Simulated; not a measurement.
# S_O in AlPO₄ by LDA and PBEsol

S on an O site (S_O) in AlPO₄ (P3₁21), in a supercell of 72 atoms, run with LDA and with PBEsol, both on PBEsol geometries, the first with 1 × 1 × 1 k-points, the second with 2 × 2 × 2 k-points. Chemical potentials are those of the pure elements in each functional. For O that is the O-rich limit. Other conditions shift all charge states alike, by an amount that depends on the compounds of S too. Each panel has its own valence edge at zero. The table lists the levels that lie inside the gap in both.

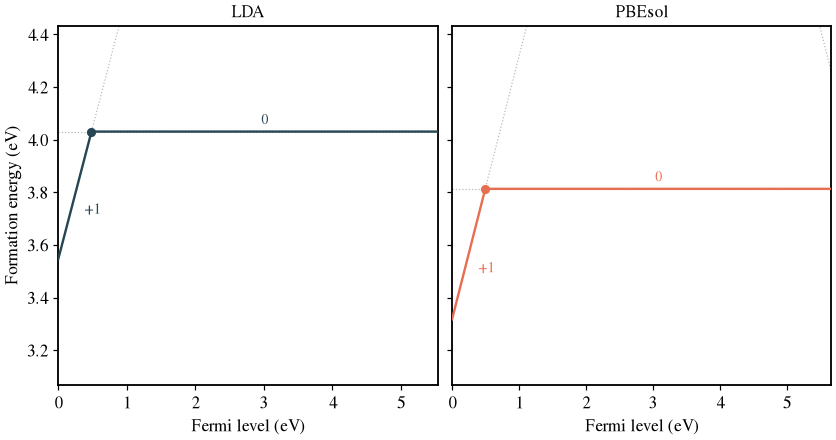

```
level above the valence edge (eV)   LDA  PBEsol
                          ε(+1/0)  0.49    0.50
                              gap  5.53    5.66
```

The gap opens from 5.53 eV in LDA to 5.66 eV in PBEsol. Through the gap the lowest state goes +1 → 0 in both. ε(+1/0) moves up by 0.01 eV, counted from each one's valence edge. Under these conditions the neutral defect costs 4.03 eV in LDA and 3.81 eV in PBEsol. The k-points differ too, so differences of a tenth of an eV needn't come from the functional. Charge states from +1 to −1 were run. Dotted lines continue the other charge states. The host's structure is taken as given; whether AlPO₄ has it at room conditions isn't tested.

Values given without a source come from calculations.

Wall times in the study that this comes from, which may hold more runs than are used here, all on 4 threads of Arm Neoverse V1, shared host:

| run | level | formula | atoms | charge | k-mesh | cutoff | runs | wall time |
| --- | --- | --- | --- | --- | --- | --- | --- | --- |
| relaxation of atoms | PBEsol, spin-polarised | Al12P12SO47 | 72 | -1 | 1×1×1 | 420 eV | 1 | 8.3 min |
| relaxation of atoms | PBEsol | Al12P12SO47 | 72 | 0 | 1×1×1 | 420 eV | 1 | 92 s |
| relaxation of atoms | PBEsol, spin-polarised | Al12P12SO47 | 72 | +1 | 1×1×1 | 420 eV | 1 | 4.9 min |
| relaxation of atoms and bands | PBEsol | AlPO4 | 18 | 0 | 2×2×1 | 420 eV | 1 | 3.7 min |
| SCF and fields at the nuclei, from a saved state | PBEsol, spin-polarised | Al12P12SO47 | 72 | -1 | 2×2×2 | 420 eV | 1 | 3.3 min |
| SCF, from a saved state | PBEsol | Al12P12SO47 | 72 | 0 | 2×2×2 | 420 eV | 3 | 77 s each |
| SCF and fields at the nuclei, from a saved state | PBEsol, spin-polarised | Al12P12SO47 | 72 | +1 | 2×2×2 | 420 eV | 1 | 3.3 min |
| SCF and bands | PBEsol | AlPO4 | 18 | 0 | 4×4×2 | 420 eV | 1 | 2.2 min |
| place-levels (post-processing) | PBEsol | Al12P12SO47 | 72 | 0 | – | – | 1 | 0.38 s |
| SCF and fields at the nuclei | LDA, spin-polarised | Al12P12SO47 | 72 | -1 | 1×1×1 | 420 eV | 1 | 55 s |
| SCF | LDA | Al12P12SO47 | 72 | 0 | 1×1×1 | 420 eV | 1 | 23 s |
| SCF and fields at the nuclei | LDA, spin-polarised | Al12P12SO47 | 72 | +1 | 1×1×1 | 420 eV | 1 | 55 s |
| SCF and bands | LDA | AlPO4 | 18 | 0 | 2×2×1 | 420 eV | 1 | 3.7 min |
| place-levels (post-processing) | LDA | Al12P12SO47 | 72 | 0 | – | – | 1 | 0.22 s |

Each time is that of one step. Some steps read the files of earlier runs, which need not all be listed here.
